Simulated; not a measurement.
# CH₂BNO: one molecule under many settings, part 2 of 2

Gaussian basis; the settings change from run to run. Earlier steps stand in the parts before.

## (7) revPBE/cc-pVTZ

Options: charge +1, multiplicity 2, D3(BJ) dispersion, high accuracy, the search for lower states set to full.

Contents of in.yaml:

```yaml
crystal:
  periodic: [false, false, false]
  atoms:
    - {symbol: B, position_ang: [-0.574029, 0.783201, -0.169706]}
    - {symbol: O, position_ang: [0.332920, 0.121169, 0.635394]}
    - {symbol: C, position_ang: [0.829971, -1.026809, 0.325249]}
    - {symbol: N, position_ang: [1.306083, -2.051179, 0.100199]}
    - {symbol: H, position_ang: [-0.914580, 0.279115, -1.192332]}
    - {symbol: H, position_ang: [-0.938163, 1.830502, 0.254995]}
basis:
  gaussian: {orbitals: cc-pVTZ}
total_charge: 1
magnetization: {spin_polarized: true, initial_magnetization: 1}
hamiltonian: {xc: {name: revPBE}, dispersion: d3bj}
accuracy: high
scf: {lower_state_search: full}
output: {forces: true}
```

Command:

```sh
dft run in.yaml --threads 2 --pin off --events-out ev --progress --plain --max-ram 4352MiB
```

The log of the run:

```text
Functional definition: revPBE
  name "revPBE"
  cite "Zhang & Yang, Phys. Rev. Lett. 80, 890 (1998) doi:10.1103/PhysRevLett.80.890"
  cite "Perdew, Burke & Ernzerhof, Phys. Rev. Lett. 77, 3865 (1996) doi:10.1103/PhysRevLett.77.3865"
  parameter kappa = 1.245
  parameter beta = 0.06672455060314922
  exchange = pbe_x(kappa = kappa, mu = beta*pi^2/3)
  correlation = pbe_c(beta = beta)
2506 factors; integrals over basis functions are off by at most 2.7e-9 eV
mean field evaluation 1: about -5256.0182 eV, gradient 6.1e1 eV
mean field evaluation 2: about -5256.0136 eV, gradient 6.1e1 eV
mean field evaluation 4: about -5254.4472 eV, gradient 5.6e1 eV
mean field evaluation 8: about -5269.9571 eV, gradient 8.6e0 eV
mean field evaluation 16: about -5270.7014 eV, gradient 6.2e-1 eV
mean field evaluation 32: about -5270.7863 eV, gradient 1.2e-2 eV
mean field evaluation 64: about -5270.4633 eV, gradient 5.4e-1 eV
mean field evaluation 96: about -5247.0210 eV, gradient 5.6e1 eV
mean field evaluation 128: about -5242.0862 eV, gradient 2.6e1 eV
mean field evaluation 160: about -5270.7863 eV, gradient 4.7e-4 eV
mean field evaluation 192: about -5270.7843 eV, gradient 4.7e-1 eV
mean field evaluation 224: about -4938.5214 eV, gradient 2.3e2 eV
mean field -5270.78627656 eV, -193.6978229963 hartree, gradient 2.0e-8 eV, S^2 0.753029; 11 other end points of the search recorded, 0 dependent functions left out
the calculation of the forces begins
reference -5270.78628041 eV, -193.6978231379 hartree; 14, 13 occupied and 134, 135 virtual orbitals, 2506 factors
Total energy: -5271.00244972 eV, -193.7057672133 hartree
Atom 0 at    -0.574029     0.783201    -0.169706 Å, force    -0.001348     1.165740     1.114169 eV/Å
Atom 1 at     0.332920     0.121169     0.635394 Å, force    -0.073296    -1.749722    -1.792632 eV/Å
Atom 2 at     0.829971    -1.026809     0.325249 Å, force    -1.228033     4.527031     2.385904 eV/Å
Atom 3 at     1.306083    -2.051179     0.100199 Å, force     1.939232    -4.319716    -1.058045 eV/Å
Atom 4 at    -0.914580     0.279115    -1.192332 Å, force    -0.256556    -0.179196    -0.579050 eV/Å
Atom 5 at    -0.938163     1.830502     0.254995 Å, force    -0.379999     0.555864    -0.070346 eV/Å
Dipole moment:    -0.466737     0.621579    -0.145481 e Å
```

Run time: 41 s. Hardware: 2 threads of Arm Neoverse V1, shared host; peak memory 0.55 GiB.

Largest force 5.263 eV/Å, ⟨S²⟩ 0.753.

## (8) wB97/ANO-RCC-VTZP

This run has finite nuclei.

in.yaml: that of step 7 with these lines changed.

```diff
@@ -10,8 +10,3 @@
 basis:
-  gaussian: {orbitals: cc-pVTZ}
-total_charge: 1
-magnetization: {spin_polarized: true, initial_magnetization: 1}
-hamiltonian: {xc: {name: revPBE}, dispersion: d3bj}
-accuracy: high
-scf: {lower_state_search: full}
-output: {forces: true}
+  gaussian: {orbitals: ANO-RCC-VTZP, nuclear_model: gaussian}
+hamiltonian: {xc: {name: wB97}}
```

The command is unchanged.

The log of the run:

```text
Functional definition: wB97
  name "wB97"
  cite "Chai & Head-Gordon, J. Chem. Phys. 128, 084106 (2008) doi:10.1063/1.2834918"
  cite "Becke, J. Chem. Phys. 107, 8554 (1997) doi:10.1063/1.475007"
  parameter omega = 0.4/bohr
  parameter cx1 = 1.13116
  parameter cx2 = -2.74915
  parameter cx3 = 12.0900
  parameter cx4 = -5.71642
  parameter css1 = -2.55352
  parameter css2 = 11.8926
  parameter css3 = -26.9452
  parameter css4 = 17.0927
  parameter cos1 = 3.99051
  parameter cos2 = -17.0066
  parameter cos3 = 1.07292
  parameter cos4 = 8.88211
  # The coefficients of nought are those of the uniform gas.
  exchange = spin_sum(e_x_unif_sr(omega)*poly(b97_u_x, 1, cx1, cx2, cx3, cx4)) + exact_x_lr(omega)
  correlation = spin_sum(e_c_pw_same_spin*poly(b97_u_same, 1, css1, css2, css3, css4))
      + integral(e_c_pw_opposite_spin*poly(b97_u_opposite, 1, cos1, cos2, cos3, cos4))
1034 factors; their error is unknown
342 factors; integrals over basis functions are off by at most 3.5e-5 eV
mean field evaluation 1: about -5282.0285 eV, gradient 4.7e1 eV
mean field evaluation 2: about -5280.7098 eV, gradient 5.5e1 eV
mean field evaluation 4: about -5286.2090 eV, gradient 3.5e0 eV
mean field evaluation 8: about -5286.2350 eV, gradient 3.9e-2 eV
mean field evaluation 16: about -5286.2127 eV, gradient 2.3e-5 eV
mean field -5286.21270978 eV, -194.2647339606 hartree, gradient 2.3e-5 eV, S^2 0.000000; 0 other end points of the search recorded, 0 dependent functions left out
reference -5286.21269700 eV, -194.2647334912 hartree; 14, 14 occupied and 134, 134 virtual orbitals, 1034 factors
Total energy: -5286.21269700 eV, -194.2647334912 hartree
Relativity: scalar
```

Wall time 6.5 s (2 threads of Arm Neoverse V1, shared host).

## (9) wPBEh/aug-cc-pVDZ

This run has relativity set to none.

in.yaml: that of step 8 with these lines changed.

```diff
@@ -10,3 +10,3 @@
 basis:
-  gaussian: {orbitals: ANO-RCC-VTZP, nuclear_model: gaussian}
-hamiltonian: {xc: {name: wB97}}
+  gaussian: {orbitals: aug-cc-pVDZ}
+hamiltonian: {xc: {name: wPBEh}, pseudopotentials: {relativity: none}}
```

Same command.

The log of the run:

```text
Functional definition: wPBEh
  name "wPBEh"
  cite "Heyd, Scuseria & Ernzerhof, J. Chem. Phys. 118, 8207 (2003) doi:10.1063/1.1564060"
  cite "Krukau, Vydrov, Izmaylov & Scuseria, J. Chem. Phys. 125, 224106 (2006) doi:10.1063/1.2404663"
  cite "Heyd & Scuseria, J. Chem. Phys. 120, 7274 (2004) doi:10.1063/1.1668634"
  cite "Ernzerhof & Perdew, J. Chem. Phys. 109, 3313 (1998) doi:10.1063/1.476928"
  cite "Perdew, Burke & Ernzerhof, Phys. Rev. Lett. 77, 3865 (1996) doi:10.1103/PhysRevLett.77.3865"
  parent pbe
  parameter a = 0.25
  parameter omega = 0.11/bohr
  exchange = wpbe_x - a*pbe_x_sr(omega) + a*exact_x_sr(omega)
  correlation = pbe_c
955 factors; their error is unknown
164 factors; integrals over basis functions are off by at most 1.5e-6 eV
mean field evaluation 1: about -5272.0471 eV, gradient 5.0e1 eV
mean field evaluation 2: about -5262.8019 eV, gradient 7.9e1 eV
mean field evaluation 4: about -5276.8914 eV, gradient 6.5e0 eV
mean field evaluation 8: about -5276.9689 eV, gradient 1.5e-1 eV
mean field -5276.96891125 eV, -193.9250306304 hartree, gradient 7.2e-5 eV, S^2 0.000000; 0 other end points of the search recorded, 0 dependent functions left out
reference -5276.96896229 eV, -193.9250325061 hartree; 14, 14 occupied and 96, 96 virtual orbitals, 955 factors
Total energy: -5276.96896229 eV, -193.9250325061 hartree
```

It took 1.6 s on 2 threads of Arm Neoverse V1, shared host.

## (10) revPBE0/STO-3G

Options: charge -1, multiplicity 2, a grid of angular degree 23, D4 dispersion.

in.yaml: that of step 9 with these lines changed.

```diff
@@ -10,3 +10,6 @@
 basis:
-  gaussian: {orbitals: aug-cc-pVDZ}
-hamiltonian: {xc: {name: wPBEh}, pseudopotentials: {relativity: none}}
+  gaussian: {orbitals: STO-3G, final_grid: {core_spheres: 8, valence_spheres: 7, degree: 23}}
+total_charge: -1
+magnetization: {spin_polarized: true, initial_magnetization: 1}
+hamiltonian: {xc: {name: revPBE0}, dispersion: d4}
+output: {forces: true}
```

The command is unchanged.

The log of the run:

```text
Functional definition: revPBE0
  name "revPBE0"
  cite "Zhang & Yang, Phys. Rev. Lett. 80, 890 (1998) doi:10.1103/PhysRevLett.80.890"
  cite "Adamo & Barone, J. Chem. Phys. 110, 6158 (1999) doi:10.1063/1.478522"
  cite "Perdew, Burke & Ernzerhof, Phys. Rev. Lett. 77, 3865 (1996) doi:10.1103/PhysRevLett.77.3865"
  parameter a = 0.25
  parameter kappa = 1.245
  parameter beta = 0.06672455060314922
  exchange = (1 - a)*pbe_x(kappa = kappa, mu = beta*pi^2/3) + a*exact_x
  correlation = pbe_c(beta = beta)
305 factors; integrals over basis functions are off by at most 3.5e-5 eV
mean field evaluation 1: about -5199.4619 eV, gradient 3.7e1 eV
mean field evaluation 2: about -5173.7743 eV, gradient 7.8e1 eV
mean field evaluation 4: about -5207.0613 eV, gradient 3.0e0 eV
mean field evaluation 8: about -5207.0957 eV, gradient 1.6e-1 eV
mean field evaluation 16: about -5207.0959 eV, gradient 7.0e-5 eV
mean field -5207.09589398 eV, -191.3572446073 hartree, gradient 7.0e-5 eV, S^2 0.756728; 0 other end points of the search recorded, 0 dependent functions left out
the calculation of the forces begins
reference -5207.09590648 eV, -191.3572450667 hartree; 15, 14 occupied and 7, 8 virtual orbitals, 305 factors
Total energy: -5207.33380350 eV, -191.3659876209 hartree
Atom 0 at    -0.574029     0.783201    -0.169706 Å, force    -3.195895     2.347930    -2.822651 eV/Å
Atom 1 at     0.332920     0.121169     0.635394 Å, force     2.327686    -0.838605     2.889781 eV/Å
Atom 2 at     0.829971    -1.026809     0.325249 Å, force    -2.854308     5.948632     1.165026 eV/Å
Atom 3 at     1.306083    -2.051179     0.100199 Å, force     3.537283    -7.397448    -1.468114 eV/Å
Atom 4 at    -0.914580     0.279115    -1.192332 Å, force     0.050427     0.414496     0.476705 eV/Å
Atom 5 at    -0.938163     1.830502     0.254995 Å, force     0.134807    -0.475004    -0.240746 eV/Å
Dipole moment:     0.336728    -0.228584     0.315380 e Å
```

Run time: 0.4 s. Hardware: 2 threads of Arm Neoverse V1, shared host.

Largest force 8.330 eV/Å, ⟨S²⟩ 0.757.

## (11) All runs side by side

| level | charge | multiplicity | geometry | functions | energy (eV) | time |
| --- | --- | --- | --- | --- | --- | --- |
| B3LYP5/ANO-RCC-VTZP | 0 | 3 | relaxed | 148 | -5275.895 | 14 s |
| B3LYP5/def2-TZVPP | 0 | 1 | shaken | 152 | -5280.961 | 1.4 s |
| PBEsol/6-31++G** | 0 | 1 | relaxed | 88 | -5255.607 | 0.9 s |
| MP2/aug-cc-pVDZ | 0 | 1 | relaxed | 110 | -5268.313 | 1 s |
| B2GP-PLYP/def2-TZVPD | 0 | 1 | relaxed | 169 | -5279.303 | 18 s |
| revPBE/cc-pVTZ | 1 | 2 | relaxed | 148 | -5271.002 | 41 s |
| wB97/ANO-RCC-VTZP | 0 | 1 | relaxed | 148 | -5286.213 | 6.5 s |
| wPBEh/aug-cc-pVDZ | 0 | 1 | relaxed | 110 | -5276.969 | 1.6 s |
| revPBE0/STO-3G | -1 | 2 | relaxed | 22 | -5207.334 | 0.4 s |

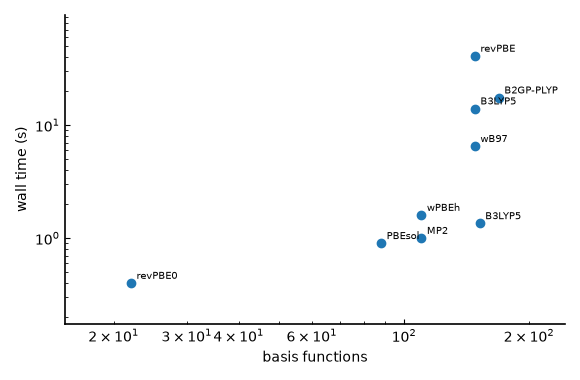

Wall time against the number of basis functions (shared host).

## (12) What came out

The summary covers parts 1 to 2.

```
                                         quantity                  value
                                             runs                      9
                                         quickest  revPBE0/STO-3G, 0.4 s
                                          slowest   revPBE/cc-pVTZ, 41 s
spread of total energies, same state and geometry                30.6 eV
```

In words: revPBE/cc-pVTZ took 103 times as long as revPBE0/STO-3G. The jobs differ in tasks and options as well as level. Total energies at one charge and spin differ by 31 eV between levels, so only differences within one level mean anything. At the PBE0-D4/def2-TZVP geometry and in the same state, runs without warnings or point charges leave forces up to 0.72 eV/Å (B2GP-PLYP/def2-TZVPD), against 11.7 eV/Å where the atoms were moved.
